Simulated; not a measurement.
# The substitutional impurity Cl_O in SrO (Fm-3m) at charge 0

One charge state (0) of a substitutional impurity in SrO (Fm-3m), run in a cell of 54 host atoms with 1 O taken out and 1 Cl put in.

Calculated with an electronic-structure code; plane-wave PAW DFT, r2SCAN; relaxation and single points of a defect supercell.

**1. Set-up**

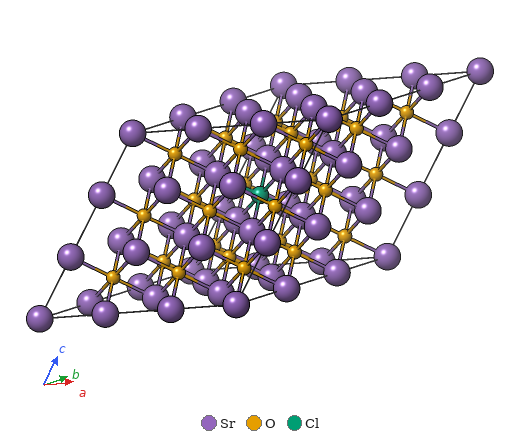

The cell as given, from a free direction (strontium purple, oxygen orange, chlorine teal). Bonds to atoms that aren't drawn are left out. Some periodic images of atoms are drawn too.

The cell holds 54 atoms: 27 Sr, 26 O and 1 Cl. Its edges and angles: a = 10.947 Å, b = 10.947 Å, c = 10.947 Å, α = 60.0°, β = 60.0°, γ = 60.0°. It derives from SrO (space group Fm-3m). Nearest the centre at fractional (0.667, 0.667, 0.333): Cl52 at 0.00 Å, Sr27 at 2.58 Å, Sr33 at 2.58 Å, Sr31 at 2.58 Å, Sr43 at 2.58 Å, Sr45 at 2.58 Å, Sr49 at 2.58 Å, O46 at 3.65 Å.

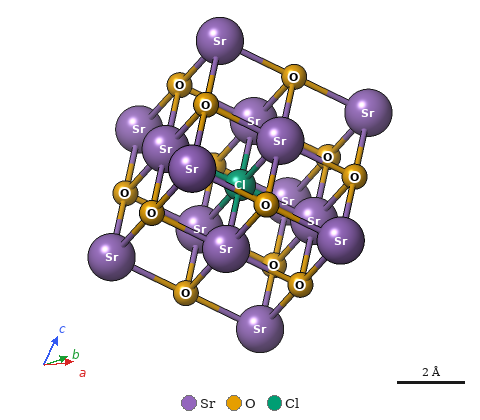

The atoms within 5 Å of the centre.

Screening for the image-charge correction: ε∞ = 3.86, ε0 = 21.43, computed on the host (DFPT, PBEsol, on the r2SCAN cell), and a cell off the functional's own equilibrium shifts the ionic part.

The cell's shortest repeat is 10.9 Å.

Spin is on, and the cell's moment is fixed at 1 μB.

**2. Geometry, r2SCAN**

Random displacements of about 0.05 Å break the site symmetry at the start, so that the relaxation can reach a distorted minimum if there is one. Forces are taken at one point at (¼, ¼, ¼). The electron count is odd, so at least one spin is unpaired; this run locks the moment at 1 μB.

q0_M1.relax/input.yaml reads:

```yaml
crystal:
  lattice:
    - [0.0, 7.74040792, 7.74040792]
    - [7.74040792, 0.0, 7.74040792]
    - [7.74040792, 7.74040792, 0.0]
  atoms:
    - { symbol: Sr, position: [0.16666667, 0.16666667, 0.16666667] }
    - { symbol: O, position: [0.0, 0.0, 0.0] }
    - { symbol: Sr, position: [0.16666667, 0.16666667, 0.5] }
    - { symbol: O, position: [0.0, 0.0, 0.33333333] }
    - { symbol: Sr, position: [0.16666667, 0.16666667, 0.83333333] }
    - { symbol: O, position: [0.0, 0.0, 0.66666667] }
    - { symbol: Sr, position: [0.16666667, 0.5, 0.16666667] }
    - { symbol: O, position: [0.0, 0.33333333, 0.0] }
    - { symbol: Sr, position: [0.16666667, 0.5, 0.5] }
    - { symbol: O, position: [0.0, 0.33333333, 0.33333333] }
    - { symbol: Sr, position: [0.16666667, 0.5, 0.83333333] }
    - { symbol: O, position: [0.0, 0.33333333, 0.66666667] }
    - { symbol: Sr, position: [0.16666667, 0.83333333, 0.16666667] }
    - { symbol: O, position: [0.0, 0.66666667, 0.0] }
    - { symbol: Sr, position: [0.16666667, 0.83333333, 0.5] }
    - { symbol: O, position: [0.0, 0.66666667, 0.33333333] }
    - { symbol: Sr, position: [0.16666667, 0.83333333, 0.83333333] }
    - { symbol: O, position: [0.0, 0.66666667, 0.66666667] }
    - { symbol: Sr, position: [0.5, 0.16666667, 0.16666667] }
    - { symbol: O, position: [0.33333333, 0.0, 0.0] }
    - { symbol: Sr, position: [0.5, 0.16666667, 0.5] }
    - { symbol: O, position: [0.33333333, 0.0, 0.33333333] }
    - { symbol: Sr, position: [0.5, 0.16666667, 0.83333333] }
    - { symbol: O, position: [0.33333333, 0.0, 0.66666667] }
    - { symbol: Sr, position: [0.5, 0.5, 0.16666667] }
    - { symbol: O, position: [0.33333333, 0.33333333, 0.0] }
    - { symbol: Sr, position: [0.5, 0.5, 0.5] }
    - { symbol: O, position: [0.33333333, 0.33333333, 0.33333333] }
    - { symbol: Sr, position: [0.5, 0.5, 0.83333333] }
    - { symbol: O, position: [0.33333333, 0.33333333, 0.66666667] }
    - { symbol: Sr, position: [0.5, 0.83333333, 0.16666667] }
    - { symbol: O, position: [0.33333333, 0.66666667, 0.0] }
    - { symbol: Sr, position: [0.5, 0.83333333, 0.5] }
    - { symbol: O, position: [0.33333333, 0.66666667, 0.33333333] }
    - { symbol: Sr, position: [0.5, 0.83333333, 0.83333333] }
    - { symbol: O, position: [0.33333333, 0.66666667, 0.66666667] }
    - { symbol: Sr, position: [0.83333333, 0.16666667, 0.16666667] }
    - { symbol: O, position: [0.66666667, 0.0, 0.0] }
    - { symbol: Sr, position: [0.83333333, 0.16666667, 0.5] }
    - { symbol: O, position: [0.66666667, 0.0, 0.33333333] }
    - { symbol: Sr, position: [0.83333333, 0.16666667, 0.83333333] }
    - { symbol: O, position: [0.66666667, 0.0, 0.66666667] }
    - { symbol: Sr, position: [0.83333333, 0.5, 0.16666667] }
    - { symbol: O, position: [0.66666667, 0.33333333, 0.0] }
    - { symbol: Sr, position: [0.83333333, 0.5, 0.5] }
    - { symbol: O, position: [0.66666667, 0.33333333, 0.33333333] }
    - { symbol: Sr, position: [0.83333333, 0.5, 0.83333333] }
    - { symbol: O, position: [0.66666667, 0.33333333, 0.66666667] }
    - { symbol: Sr, position: [0.83333333, 0.83333333, 0.16666667] }
    - { symbol: O, position: [0.66666667, 0.66666667, 0.0] }
    - { symbol: Sr, position: [0.83333333, 0.83333333, 0.5] }
    - { symbol: Cl, position: [0.66666667, 0.66666667, 0.33333333] }
    - { symbol: Sr, position: [0.83333333, 0.83333333, 0.83333333] }
    - { symbol: O, position: [0.66666667, 0.66666667, 0.66666667] }
  host:
    repeats: [3, 3, 3]
    atoms:
      - { symbol: Sr, position: [0.5, 0.5, 0.5] }
      - { symbol: O, position: [0.0, 0.0, 0.0] }
basis:
  ecutwfc: 500
  xc_grid: 2
hamiltonian:
  xc: r2scan
  pseudopotentials: { kind: paw, paw: { folder: soft_1 } }
kpoints:
  mp_grid: { grid: [1, 1, 1], shift: [0.25, 0.25, 0.25] }
magnetization:
  spin_polarized: true
  initial_magnetization: 1
  spin_locking: { lock_magnetization: hard }
scf:
  occupations: { method: fixed }
  max_iter: 60
output:
  forces: true
  charged_corrections:
    epsilon: 3.86
    static_epsilon: 21.43
    defect_position: [0.666667, 0.666667, 0.333333]
relax:
  f_tol: 0.02
  max_steps: 80
  random_displacement: { amplitude: 0.05, seed: 6344 }
checkpoint:
  write: "../q0_M1.relax.run"
  compress: false
  write_wavefunctions: true
  write_every: 100000
```

Started as:

```sh
$ dft run input.yaml --threads 4 --pin off --max-ram 15073MiB --backend cpu --events-out ev --progress --plain --runs-dir out
```

Numbers of over 12 decimals in the logs are rounded to 6 here.

Log:

```text
[... repeated set-up lines and file paths are left out, and long positions are rounded to six places ...]
Warning: This run holds its total moment fixed (magnetization.spin_locking.lock_magnetization: hard) and mixes its density by anderson or broyden (scf.mixing.algorithm, typed or taken by auto). [...]
Engine: dft, aarch64-unknown-linux-gnu
Pseudopotentials: kind: paw
Pseudopotential: Sr, paw, valence charge 10, recommended cutoff 500 eV (meta_gga), soft_1/Sr.paw
Pseudopotential: O, paw, valence charge 6, recommended cutoff 500 eV (meta_gga), soft_1/O.paw
Pseudopotential: Cl, paw, valence charge 7, recommended cutoff 500 eV (meta_gga), soft_1/Cl.paw
Functional definition: r2SCAN
  parameter k0 = 0.174
  parameter k1 = 0.065
  parameter a1 = 4.9479
  exchange = r2scan_x(k0 = k0, k1 = k1, a1 = a1)
  correlation = r2scan_c
Crystal: 54 atoms, lattice volume = 927.516 Å³
Basis set: ecut = 500 eV, 23505 PW (Γ), exchange–correlation on 160×160×160 points (8 copies of the dense FFT grid, shifted against one another)
Bands: 271, of which v1, the nominal top of the filled ones, is band 217 counted from 1 (216 counted from 0)
Symmetry: 1 space group operations
k-points: 1
Non-local potential: Sr, projectors of the file, l = 0: 3, l = 1: 2, l = 2: 2
Non-local potential: O, projectors of the file, l = 0: 2, l = 1: 2, l = 2: 1
Non-local potential: Cl, projectors of the file, l = 0: 2, l = 1: 2, l = 2: 1
PAW form: soft (Blöchl's): semilocal exchange-correlation on the pseudo side does not see the compensation charge
PAW frozen core: Sr, regenerated for the run's functional (the file was generated under x = pbe(κ = 0.804, μ = 0.219515), c = pbe(β = 0.066725))
PAW frozen core: O, regenerated for the run's functional (the file was generated under x = pbe(κ = 0.804, μ = 0.219515), c = pbe(β = 0.066725))
PAW frozen core: Cl, regenerated for the run's functional (the file was generated under x = pbe(κ = 0.804, μ = 0.219515), c = pbe(β = 0.066725))
PAW one-centre angular grid: Sr, 302 points (default); XC on 160 Gauss nodes
PAW one-centre angular grid: O, 302 points (default); XC on 160 Gauss nodes
PAW one-centre angular grid: Cl, 302 points (default); XC on 160 Gauss nodes
Initial density: superposition of atomic densities (chi_scale 0.1, normalization cell, long waves kept (reshape's long-wave potential 0.04 eV rms))
Starting moments: Σ|m| = 1 μB on 54 of 54 sites
Initial wavefunctions: pseudopotential atomic-orbital guess
Functional: x = r2scan, c = r2scan; τ floored in thin density (d = 2e-4 eV/Å³)
SCF iter   1: F=—  HF=-111943.657600 eV  |F-HF|=—  |Δ(HF+E_count)|=         —  Δρ=3.73e-2 (↑3.73e-2 ↓3.67e-2)  dr2=4.18e1  dr2_τ=4.81e-1  dr2_m=9.34e-3  M=1.000 μB ∫|m|=1.020 μB  β_m=1.20  ethr=3.10e-3  ⟨swp⟩=8.0  Hψ=1922  notcnv=0  defer=108
preconditioner: auto → Resta (q_TF=auto, 2.403 Å⁻¹)  ε∞=3.2  [insulator: Δε(μ)=0.042 eV  Ē_g=16.110 eV  n_scr=228 (ndim 8)  ℏωp=23.7 eV  f_vac=0.000  ε∞_Penn≈3.2]
spin=Collinear: Resta preconditioning applied to the charge; magnetization (m = ρ↑ − ρ↓) channel mixes plain (no charge-response kernel on spin).
SCF iter   2: F=—  HF=-111941.025279 eV  |F-HF|=—  |Δ(HF+E_count)|=    2.63e0  Δρ=1.63e-2 (↑1.63e-2 ↓1.62e-2)  dr2=1.06e1  dr2_τ=1.61e-1  dr2_m=2.64e-3  M=1.000 μB ∫|m|=1.083 μB  β_m=1.20  ethr=3.10e-3  ⟨swp⟩=5.5  Hψ=784  notcnv=0  defer=104  κ⁻¹=1.0e0(r=1)
SCF iter   3: F=—  HF=-111941.243052 eV  |F-HF|=—  |Δ(HF+E_count)|=   2.18e-1  Δρ=9.91e-3 (↑9.91e-3 ↓9.89e-3)  dr2=4.64e0  dr2_τ=3.13e-2  dr2_m=6.58e-4  M=1.000 μB ∫|m|=1.099 μB  β_m=1.20  ethr=2.46e-3  ⟨swp⟩=4.0  Hψ=761  notcnv=0  defer=107  κ⁻¹=4.3e-2(r=2)
SCF iter   4: F=—  HF=-111942.286330 eV  |F-HF|=—  |Δ(HF+E_count)|=    1.04e0  Δρ=3.97e-3 (↑3.97e-3 ↓3.96e-3)  dr2=5.75e-1  dr2_τ=5.61e-3  dr2_m=4.99e-4  M=1.000 μB ∫|m|=1.112 μB  β_m=1.20  ethr=1.07e-3  ⟨swp⟩=6.0  Hψ=1223  notcnv=0  defer=103  κ⁻¹=8.4e-3(r=3)
SCF iter   5: F=—  HF=-111942.397789 eV  |F-HF|=—  |Δ(HF+E_count)|=   1.11e-1  Δρ=2.17e-3 (↑2.11e-3 ↓2.17e-3)  dr2=1.47e-1  dr2_τ=1.86e-3  dr2_m=1.33e-4  M=1.000 μB ∫|m|=1.112 μB  β_m=1.20  ethr=1.33e-4  ⟨swp⟩=5.0  Hψ=917  notcnv=0  defer=104  κ⁻¹=1.6e-3(r=4)
SCF iter   6: F=—  HF=-111942.425375 eV  |F-HF|=—  |Δ(HF+E_count)|=   2.76e-2  Δρ=5.96e-4 (↑5.96e-4 ↓5.78e-4)  dr2=1.03e-2  dr2_τ=1.90e-4  dr2_m=2.32e-4  M=1.000 μB ∫|m|=1.097 μB  β_m=1.20  ethr=3.40e-5  ⟨swp⟩=6.5  Hψ=995  notcnv=0  defer=105  κ⁻¹=1.3e-4(r=5)
SCF iter   7: F=—  HF=-111942.428684 eV  |F-HF|=—  |Δ(HF+E_count)|=   3.31e-3  Δρ=3.48e-4 (↑3.37e-4 ↓3.48e-4)  dr2=3.44e-3  dr2_τ=5.74e-5  dr2_m=2.78e-5  M=1.000 μB ∫|m|=1.107 μB  β_m=1.20  ethr=2.39e-6  ⟨swp⟩=3.0  Hψ=726  notcnv=0  defer=105  κ⁻¹=9.4e-5(r=6)
SCF iter   8: F=—  HF=-111942.431955 eV  |F-HF|=—  |Δ(HF+E_count)|=   3.27e-3  Δρ=1.32e-4 (↑1.32e-4 ↓1.32e-4)  dr2=4.60e-4  dr2_τ=9.64e-6  dr2_m=6.96e-6  M=1.000 μB ∫|m|=1.110 μB  β_m=1.20  ethr=7.95e-7  ⟨swp⟩=3.5  Hψ=1171  notcnv=0  defer=105  κ⁻¹=1.3e-5(r=7)
SCF iter   9: F=—  HF=-111942.432115 eV  |F-HF|=—  |Δ(HF+E_count)|=   1.61e-4  Δρ=8.14e-5 (↑8.14e-5 ↓8.07e-5)  dr2=1.95e-4  dr2_τ=3.44e-6  dr2_m=6.57e-7  M=1.000 μB ∫|m|=1.106 μB  β_m=1.20  ethr=1.06e-7  ⟨swp⟩=3.0  Hψ=748  notcnv=0  defer=105  κ⁻¹=2.7e-6(r=8)
SCF iter  10: F=—  HF=-111942.432191 eV  |F-HF|=—  |Δ(HF+E_count)|=   7.58e-5  Δρ=3.34e-5 (↑2.76e-5 ↓3.34e-5)  dr2=2.17e-5  dr2_τ=6.18e-7  dr2_m=1.02e-6  M=1.000 μB ∫|m|=1.105 μB  β_m=1.20  ethr=4.51e-8  ⟨swp⟩=3.0  Hψ=811  notcnv=0  defer=105  κ⁻¹=4.5e-6(r=8)
SCF iter  11: F=—  HF=-111942.432207 eV  |F-HF|=—  |Δ(HF+E_count)|=   1.64e-5  Δρ=1.75e-5 (↑1.75e-5 ↓1.64e-5)  dr2=7.93e-6  dr2_τ=1.46e-7  dr2_m=2.06e-7  M=1.000 μB ∫|m|=1.106 μB  β_m=1.20  ethr=2.31e-9  ⟨swp⟩=7.5  Hψ=2421  notcnv=0  κ⁻¹=1.5e-6(r=8)
SCF iter  12: F=-111942.432211 eV  HF=-111942.432210 eV  |F-HF|=1.16e-6  |Δ(HF+E_count)|=   2.17e-6  Δρ=1.30e-5 (↑1.30e-5 ↓1.20e-5)  dr2=3.29e-6  dr2_τ=8.25e-8  dr2_m=4.20e-8  M=1.000 μB ∫|m|=1.106 μB  ethr=1.83e-9  ⟨swp⟩=6.5  Hψ=1506  notcnv=0
SCF 1 converged in 12 iterations: F = -111942.432211 eV  dr2 = 3.29e-6
  greatest PAW one-centre occupation: 0.989 electrons in one spin orbital (limit 2), on the Sr atom at site 32 (counted from 0), in its partial waves of l = 0
relax step   1: F+E_penalty+E_count = -111942.43221081 eV  Δ(F+E_penalty+E_count) = +0.000e0 eV  max|allowed force component| = 3.880e0 eV/Å  Δτ_max = 0.0000 Å  (12 SCF iters, dr2 threshold 1.00e-5 eV, accepted)
[... the SCF cycles and remarks between the steps are left out from here to the last step ...]
[...]
SCF iter   2: F=—  HF=-111944.569660 eV  |F-HF|=—  |Δ(HF+E_count)|=   1.87e-3  Δρ=1.85e-4 (↑1.85e-4 ↓1.36e-4)  dr2=1.37e-3  dr2_τ=8.23e-6  dr2_m=1.24e-5  M=1.000 μB ∫|m|=1.150 μB  β_m=1.20  ethr=5.12e-7  ⟨swp⟩=2.0  Hψ=1017  notcnv=0  defer=105  κ⁻¹=1.0e0(r=1)
SCF iter   3: F=—  HF=-111944.569562 eV  |F-HF|=—  |Δ(HF+E_count)|=   9.84e-5  Δρ=1.30e-4 (↑1.30e-4 ↓1.12e-4)  dr2=8.47e-4  dr2_τ=2.89e-6  dr2_m=1.11e-6  M=1.000 μB ∫|m|=1.150 μB  β_m=1.20  ethr=3.15e-7  ⟨swp⟩=2.5  Hψ=720  notcnv=0  defer=103  κ⁻¹=3.1e-2(r=2)
SCF iter   4: F=—  HF=-111944.569470 eV  |F-HF|=—  |Δ(HF+E_count)|=   9.17e-5  Δρ=6.72e-5 (↑4.14e-5 ↓6.72e-5)  dr2=1.42e-4  dr2_τ=1.16e-6  dr2_m=3.19e-6  M=1.000 μB ∫|m|=1.150 μB  β_m=1.20  ethr=1.96e-7  ⟨swp⟩=2.0  Hψ=826  notcnv=0  defer=104  κ⁻¹=7.4e-3(r=3)
SCF iter   5: F=—  HF=-111944.569483 eV  |F-HF|=—  |Δ(HF+E_count)|=   1.28e-5  Δρ=2.16e-5 (↑1.80e-5 ↓2.16e-5)  dr2=1.46e-5  dr2_τ=1.83e-7  dr2_m=2.28e-7  M=1.000 μB ∫|m|=1.150 μB  β_m=1.20  ethr=3.27e-8  ⟨swp⟩=2.0  Hψ=819  notcnv=0  defer=93  κ⁻¹=1.5e-3(r=4)
SCF iter   6: F=—  HF=-111944.571240 eV  |F-HF|=—  |Δ(HF+E_count)|=   1.76e-3  Δρ=1.04e-5 (↑1.04e-5 ↓1.04e-5)  dr2=3.94e-6  dr2_τ=3.28e-8  dr2_m=7.48e-8  M=1.000 μB ∫|m|=1.150 μB  β_m=1.20  ethr=3.37e-9  ⟨swp⟩=2.0  Hψ=786  notcnv=0  defer=93  κ⁻¹=5.0e-4(r=5)
SCF iter   7: F=—  HF=-111944.571241 eV  |F-HF|=—  |Δ(HF+E_count)|=   3.92e-7  Δρ=6.12e-6 (↑6.12e-6 ↓4.82e-6)  dr2=9.98e-7  dr2_τ=8.54e-9  dr2_m=7.42e-8  M=1.000 μB ∫|m|=1.150 μB  β_m=1.20  ethr=9.10e-10  ⟨swp⟩=2.0  Hψ=607  notcnv=0  defer=93  κ⁻¹=1.8e-4(r=6)
SCF iter   8: F=—  HF=-111944.571241 eV  |F-HF|=—  |Δ(HF+E_count)|=   4.42e-7  Δρ=2.57e-6 (↑2.33e-6 ↓2.57e-6)  dr2=1.13e-7  dr2_τ=2.91e-9  dr2_m=3.84e-9  M=1.000 μB ∫|m|=1.150 μB  β_m=1.20  ethr=2.31e-10  ⟨swp⟩=2.5  Hψ=883  notcnv=0  defer=93  κ⁻¹=2.4e-5(r=7)
SCF iter   9: F=—  HF=-111944.571241 eV  |F-HF|=—  |Δ(HF+E_count)|=   1.78e-8  Δρ=1.83e-6 (↑1.83e-6 ↓1.70e-6)  dr2=5.17e-8  dr2_τ=1.26e-9  dr2_m=9.35e-10  M=1.000 μB ∫|m|=1.150 μB  β_m=1.20  ethr=2.31e-11  ⟨swp⟩=4.0  Hψ=1726  notcnv=0  κ⁻¹=3.6e-6(r=8)
SCF iter  10: F=-111944.571241 eV  HF=-111944.571241 eV  |F-HF|=6.84e-10  |Δ(HF+E_count)|=   2.27e-8  Δρ=5.04e-7 (↑4.63e-7 ↓5.04e-7)  dr2=4.66e-9  dr2_τ=1.35e-10  dr2_m=1.71e-10  M=1.000 μB ∫|m|=1.150 μB  ethr=1.19e-11  ⟨swp⟩=3.5  Hψ=1416  notcnv=0
SCF 21 converged in 10 iterations: F = -111944.571241 eV  dr2 = 4.66e-9
relax step  21: F+E_penalty+E_count = -111944.57124110 eV  Δ(F+E_penalty+E_count) = -3.650e-5 eV  max|allowed force component| = 1.154e-2 eV/Å  Δτ_max = 0.0047 Å  (10 SCF iters, accepted)
NSCF: frozen V_eff on 1 k-points
the band table was solved once a step of the walk had ended and its energy, with any forces and stress, was formed, with the checks that follow a solve (2891 applications of the Hamiltonian). They found nothing against the state; [...]
iter 1 solved again at ethr=1.10e-12 eV; its pass at ethr=3.10e-3 eV (dr2=4.78e-9 eV) is discarded
SCF iter   1: F=—  HF=-111944.571241 eV  |F-HF|=—  |Δ(HF+E_count)|=         —  Δρ=5.01e-7 (↑4.62e-7 ↓5.01e-7)  dr2=4.68e-9  dr2_τ=1.33e-10  dr2_m=1.66e-10  M=1.000 μB ∫|m|=1.150 μB  β_m=1.20  ethr=1.10e-12  ⟨swp⟩=2.0  Hψ=1931  notcnv=0
SCF iter   2: F=-111944.571241 eV  HF=-111944.571241 eV  |F-HF|=1.73e-9  |Δ(HF+E_count)|=  4.07e-10  Δρ=3.46e-7 (↑3.46e-7 ↓3.34e-7)  dr2=2.80e-9  dr2_τ=5.61e-11  dr2_m=1.70e-11  M=1.000 μB ∫|m|=1.150 μB  ethr=1.08e-12  ⟨swp⟩=2.0  Hψ=983  notcnv=0
SCF 22 converged in 2 iterations: F = -111944.571241 eV  dr2 = 2.80e-9
NSCF: frozen V_eff on 1 k-points
the band table was solved once a step of the walk had ended and its energy, with any forces and stress, was formed, with the checks that follow a solve (1946 applications of the Hamiltonian). They found nothing against the state; [...]
SCF converged after 2 iterations
Stability not checked: this state was not tested for a lower state beside it, because the mixer in use, unlike msr1, does not test its closes by its own steps (another_mixer; see scf.mixing.algorithm and scf.lower_state_search)
Magnetization: 1.0000 μB (217.0000 up, 216.0000 down)
Absolute magnetization: 1.1433 μB (∫|ρ↑−ρ↓|, with the PAW one-centre terms)
Spin contamination: 0.0004 ħ² per cell (⟨S²⟩ above its minimum at these occupations)
Per-site moments (μB) at R_I (Å): [(0.0096179, 1.061502), (-0.00124994, 0.992926), (0.00964999, 1.061593), [... 51 left out ...]
Free energy (F): -111944.571241 eV
Harris-Foulkes:  -111944.571241 eV  (|F-HF|=1.73e-9)
Internal energy: -111944.571241 eV  (E = F + TS)
E sigma→0 (E₀):  -111944.571241 eV
Fermi energy:    11.768511 (↑ 11.768511, ↓ 7.594469) eV
--- Per-component energies (eV) ---
  E_band       = -1864.689480
  E_kinetic    = 10952.300448
  E_local      = -23762.508032  (includes V_loc(G=0)·N_el)
  E_nonlocal   = 7652.683429
  E_hartree    = 6340.204641
  E_xc         = -6465.521872
  E_vxc        = -7477.950592  (∫ρ·V_xc dr)
  E_paw        = -78163.528346  (= ΣΔE_a)
  E_vpaw       = -2335.807014  (= ΣTr[D̂ρ^β])
  E_aug_tail   = 0.007269  (compensation charges beyond the density's cutoff)
  E_vtau       = 426.175725  (kinetic-family band-sum trace: ∫τ·v_τ [+ j·A + Jᵃ·Aᵃ] dr)
  E_ewald      = -28493.298925
  E_core_change = -4.909853  (= ΣΔE_core)
  E_smearing   = -0.000000  (= −TS)
  E_closure    = -0.000000  (closes the sum)
  Σ components = -111944.571241   (vs F -111944.571241, Δ=0.00e0)
--- Forces (eV/Å), atoms counted from 1 ---
  atom   1  Sr    -0.00710129     0.00780634    -0.00142377
  atom   2  O      0.00568083    -0.00737614     0.00056459
  [... 24 atoms left out ...]
  atom  27  Sr    -0.00742751     0.01039559    -0.00259487
  [... 3 atoms left out ...]
  atom  31  Sr     0.00590320    -0.00039836    -0.00647275
  [... 1 atom left out ...]
  atom  33  Sr    -0.00299071    -0.00483385     0.00756664
  [... 2 atoms left out ...]
  atom  36  O      0.00167114    -0.00399061    -0.00225066
  [... 6 atoms left out ...]
  atom  43  Sr     0.00274922    -0.01103608     0.00911355
  [... 1 atom left out ...]
  atom  45  Sr     0.01154169    -0.00017975    -0.01110584
  [... 2 atoms left out ...]
  atom  48  O     -0.00194011     0.00116369    -0.00182563
  atom  49  Sr    -0.00814750     0.00443157     0.00262887
  [... 2 atoms left out ...]
  atom  52  Cl     0.00064292    -0.00067739     0.00050617
  [... 1 atom left out ...]
  atom  54  O      0.00540540    -0.00564232     0.00121148
  max |Σ_I F_I| component: 1.72e-3 eV/Å
--- Band table (eV) ---
  k-point 0 ↑: bands = ["-25.7560", "-25.7230", "-25.7174", "-25.7139", [... 263 left out ...] "15.6434", "15.6470", "15.7404", "16.0088"]
  k-point 0 ↓: bands = ["-25.7436", "-25.7104", "-25.7048", "-25.7013", [... 263 left out ...] "15.6758", "15.6830", "15.7672", "16.0385"]
--- Relaxed structure (21 steps of the walk, 18 accepted, 0 SCFs on fresh bases) ---
  F+E_penalty+E_count = -111944.57124110 eV   max|allowed force component| = 1.154e-2 eV/Å
  atoms:
    - { symbol: Sr, position: [0.165876, 0.167549, 0.167511] }
    - { symbol: O, position: [0.003108, 0.001808, -0.002532] }
    [... 24 atoms left out ...]
    - { symbol: Sr, position: [0.485831, 0.487706, 0.513513] }
    [... 3 atoms left out ...]
    - { symbol: Sr, position: [0.487109, 0.847566, 0.152390] }
    [... 1 atom left out ...]
    - { symbol: Sr, position: [0.486121, 0.846694, 0.513962] }
    [... 2 atoms left out ...]
    - { symbol: O, position: [0.334168, 0.667031, 0.665745] }
    [... 6 atoms left out ...]
    - { symbol: Sr, position: [0.847142, 0.486206, 0.153669] }
    [... 1 atom left out ...]
    - { symbol: Sr, position: [0.847554, 0.486688, 0.512546] }
    [... 2 atoms left out ...]
    - { symbol: O, position: [0.666613, 0.334265, 0.666068] }
    - { symbol: Sr, position: [0.846111, 0.847835, 0.152817] }
    [... 2 atoms left out ...]
    - { symbol: Cl, position: [0.666638, 0.667089, 0.333167] }
    [... 1 atom left out ...]
    - { symbol: O, position: [0.667503, 0.666873, 0.665411] }
```

Elapsed: 17 min, on 4 threads of Arm Neoverse V1, shared host; peak memory 3.9 GiB.

(Continued in part 2 of 2.)

[Logs are printed without paths, hosts, clocks, repeated set-up lines and the standing remarks that a program may print on its own settings, such as how far it seeks lower states.]

[Hosts, paths, dates, database ids (printed as entryN), source tags and the programs' standing remarks are cut or masked in the printed files.]

[A defect's name tells the site on which it was built; relaxed atoms can leave that site.]

[For some hosts the program warned that the k-mesh of the response run may be too coarse for force constants and the static dielectric constant; such warnings are not shown here.]
